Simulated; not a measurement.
## Single-point calculation of K2S

- system: K2S (Fm-3m, 3 atoms in the cell)
- method: DFT, PBE, plane waves, PAW, no spin polarisation

The structure derives from an entry of the Crystallography Open Database.

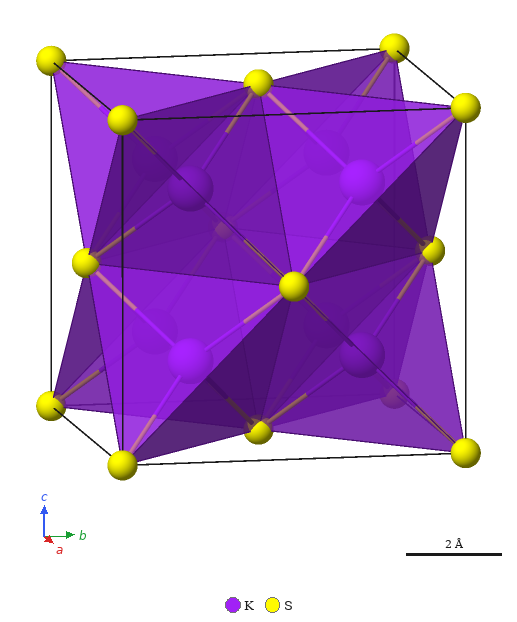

The input geometry (polyhedral view of the cell 4 times as large as that of the calculation, set on its symmetry axes, seen slightly off an axis; polyhedra are completed across the faces of the cell). An atom can appear more than once, as a periodic image.

## The input
```yaml
crystal:
  lattice:
    - [0.0, 3.6954997636, 3.6954997636]
    - [3.6954997636, 0.0, 3.6954997636]
    - [3.6954997636, 3.6954997636, 0.0]
  atoms:
    - { symbol: K, position: [0.25, 0.25, 0.25] }
    - { symbol: K, position: [0.75, 0.75, 0.75] }
    - { symbol: S, position: [0.0, 0.0, 0.0] }
basis:
  ecutwfc: "400 eV"
  ecutrho_ratio: 4
kpoints:
  mp_grid: { grid: [8, 8, 8] }
hamiltonian:
  xc: pbe
  pseudopotentials: { kind: paw, source: dft }
scf:
  occupations: { method: gaussian, width: 0.05 }
  mixing: { algorithm: msr1, beta: 0.05, ndim: 4 }
output:
  forces: true
  stress: true
```

Run on 4 threads of Arm Neoverse V1, 24 GiB of memory available, shared host.

Run as:
```bash
dft run input.yaml --threads 4 --pin off --max-ram 9216MiB --backend cpu --events-out ev --progress --plain --runs-dir out
```

## Output
```
Warning: basis.ecutwfc = 400 eV is below the records' recommended 510 eV, and the density's cutoff is lower with it unless basis.ecutrho_ratio is high enough to keep the records' density cutoff: compare with a run at a higher cutoff
Warning: basis.ecutrho_ratio = 4 (ecutrho = 1600 eV) is below the records' recommended 2550 eV
Engine: dft, aarch64-unknown-linux-gnu
Pseudopotentials: kind: paw
Pseudopotential: K, paw, valence charge 9, recommended cutoff 390 eV (normal), K.paw
Pseudopotential: S, paw, valence charge 6, recommended cutoff 510 eV (normal), S.paw
Functional definition: PBE
  parameter kappa = 0.804
  parameter beta = 0.06672455060314922
  exchange = pbe_x(kappa = kappa, mu = beta*pi^2/3)
  correlation = pbe_c(beta = beta)
Crystal: 3 atoms, lattice volume = 100.937 Å³
Basis set: ecut = 400 eV, 1837 PW (Γ), exchange–correlation on 72×72×72 points (8 copies of the dense FFT grid, shifted against one another)
Bands: 16, of which v1, the nominal top of the filled ones, is band 12 counted from 1 (11 counted from 0)
Symmetry: 48 space group operations
Space group: Fm-3m (ITA 225), of the structure as read, at distance tolerance 4.7e-5 Å
k-points: 29 of 512
Non-local potential: K, projectors of the file, l = 0: 2, l = 1: 2, l = 2: 2, l = 3: 1
Non-local potential: S, projectors of the file, l = 0: 2, l = 1: 2, l = 2: 2
PAW form: soft (Blöchl's): semilocal exchange-correlation on the pseudo side does not see the compensation charge
PAW one-centre angular grid: K, 194 points (default); XC on 64 Gauss nodes
PAW one-centre angular grid: S, 110 points (default); XC on 64 Gauss nodes
Initial density: superposition of atomic densities (chi_scale 0.1, normalization cell, long waves kept (reshape's long-wave potential 0.00 eV rms))
Initial wavefunctions: pseudopotential atomic-orbital guess
Functional: x = pbe(κ = 0.804, μ = 0.2195149727645171), c = pbe(β = 0.06672455060314922)
SCF iter   1: F=—  HF=-3980.542113 eV  |F-HF|=—  |Δ(HF+E_count)|=         —  Δρ=2.25e-2  dr2=6.86e-1  ethr=3.10e-3  ⟨swp⟩=7.5  Hψ=2756  notcnv=0
preconditioner: auto → Resta (q_TF=auto, 2.147 Å⁻¹)  ε∞=2.3  [insulator: Δε(μ)=2.277 eV  Ē_g=14.268 eV  σ=0.050 eV  W_gap=1.00  n_scr=14 (ndim 4)  ℏωp=16.5 eV  f_vac=0.000  D(μ)=0.00/eV (n_scr^D=0)  ε∞_Penn≈2.3]
SCF iter   2: F=—  HF=-3980.519768 eV  |F-HF|=—  |Δ(HF+E_count)|=   2.23e-2  Δρ=2.12e-2  dr2=6.19e-1  ethr=2.86e-3  ⟨swp⟩=1.0  Hψ=696  notcnv=0
SCF iter   3: F=—  HF=-3980.380485 eV  |F-HF|=—  |Δ(HF+E_count)|=   1.39e-1  Δρ=4.31e-3  dr2=2.63e-2  ethr=2.58e-3  ⟨swp⟩=3.0  Hψ=929  notcnv=0
SCF iter   4: F=—  HF=-3980.391417 eV  |F-HF|=—  |Δ(HF+E_count)|=   1.09e-2  Δρ=1.22e-3  dr2=3.87e-3  ethr=1.10e-4  ⟨swp⟩=2.7  Hψ=838  notcnv=0
SCF iter   5: F=—  HF=-3980.396741 eV  |F-HF|=—  |Δ(HF+E_count)|=   5.32e-3  Δρ=3.20e-4  dr2=1.83e-4  ethr=1.61e-5  ⟨swp⟩=2.6  Hψ=687  notcnv=0
SCF iter   6: F=—  HF=-3980.397495 eV  |F-HF|=—  |Δ(HF+E_count)|=   7.54e-4  Δρ=7.63e-5  dr2=1.08e-5  ethr=7.61e-7  ⟨swp⟩=2.1  Hψ=834  notcnv=0
SCF iter   7: F=—  HF=-3980.397510 eV  |F-HF|=—  |Δ(HF+E_count)|=   1.50e-5  Δρ=4.90e-5  dr2=4.05e-6  ethr=4.49e-8  ⟨swp⟩=2.0  Hψ=584  notcnv=0
SCF iter   8: F=-3980.397515 eV  HF=-3980.397514 eV  |F-HF|=7.46e-7  |Δ(HF+E_count)|=   4.36e-6  Δρ=8.18e-6  dr2=7.69e-8  ethr=4.17e-10  ⟨swp⟩=3.8  Hψ=1895  notcnv=0
SCF 1 converged in 8 iterations: F = -3980.397515 eV  dr2 = 7.69e-8
  greatest PAW one-centre occupation: 0.896 electrons in one spin orbital (limit 2), on the K atom at site 1 (counted from 0), in its partial waves of l = 0
```

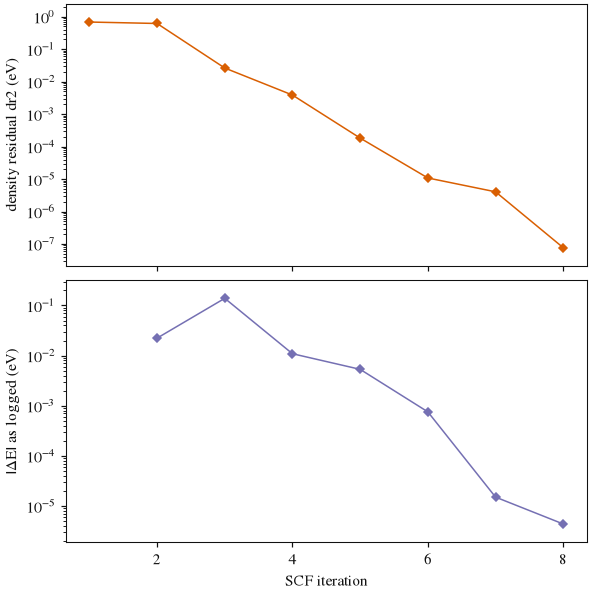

Convergence of the self-consistent field: density residual dr2 and size of the energy change against the SCF iteration. The residual falls at every step.

```
SCF converged after 8 iterations
Free energy (F): -3980.397515 eV
Harris-Foulkes:  -3980.397514 eV  (|F-HF|=7.46e-7)
Internal energy: -3980.397515 eV  (E = F + TS)
E sigma→0 (E₀):  -3980.397515 eV
Fermi energy:    3.844868 eV
--- Per-component energies (eV) ---
  E_band       = -226.085187
  E_kinetic    = 588.703756
  E_local      = -1713.735496  (includes V_loc(G=0)·N_el)
  E_nonlocal   = 423.070306
  E_hartree    = 481.339874
  E_xc         = -318.856888
  E_vxc        = -382.514071  (∫ρ·V_xc dr)
  E_paw        = -2215.888783  (= ΣΔE_a)
  E_vpaw       = -104.287559  (= ΣTr[D̂ρ^β])
  E_aug_tail   = -0.000885  (compensation charges beyond the density's cutoff)
  E_ewald      = -1225.029400
  E_smearing   = -0.000000  (= −TS)
  E_closure    = -0.000000  (closes the sum)
  Σ components = -3980.397515   (vs F -3980.397515, Δ=0.00e0)
--- Forces (eV/Å), atoms counted from 1 ---
  atom   1  K     -0.00000000    -0.00000000     0.00000000
  atom   2  K     -0.00000000     0.00000000     0.00000000
  atom   3  S     -0.00000000     0.00000000    -0.00000000
  max |Σ_I F_I| component: 6.48e-17 eV/Å
--- Stress (GPa, compression-positive) ---
        0.563718       0.000000      -0.000000
        0.000000       0.563718       0.000000
       -0.000000       0.000000       0.563718
  P = ⅓ Tr σ = 0.5637 GPa (5.637 kbar)
```

## Key numbers

- outcome: converged
- space group (tolerance 0.01 Å): Fm-3m (225)
- electrons treated: 24
- free energy: −3980.3975 eV
- Fermi energy: 3.845 eV
- pressure: 0.56 GPa
- largest force (length of the vector): under 0.001 eV/Å
- wall time: 0.85 s (CPU time 2.9 s)
- peak memory: 0.36 GiB

## Notes

Settings chosen away from the usual ones: scf.mixing.algorithm = "msr1", scf.mixing.beta = 0.05, scf.mixing.ndim = 4, hamiltonian.pseudopotentials = {"kind": "paw", "source": "dft"}, basis.ecutwfc = "400 eV". Warnings of the run: the cutoff is below the recommended one.
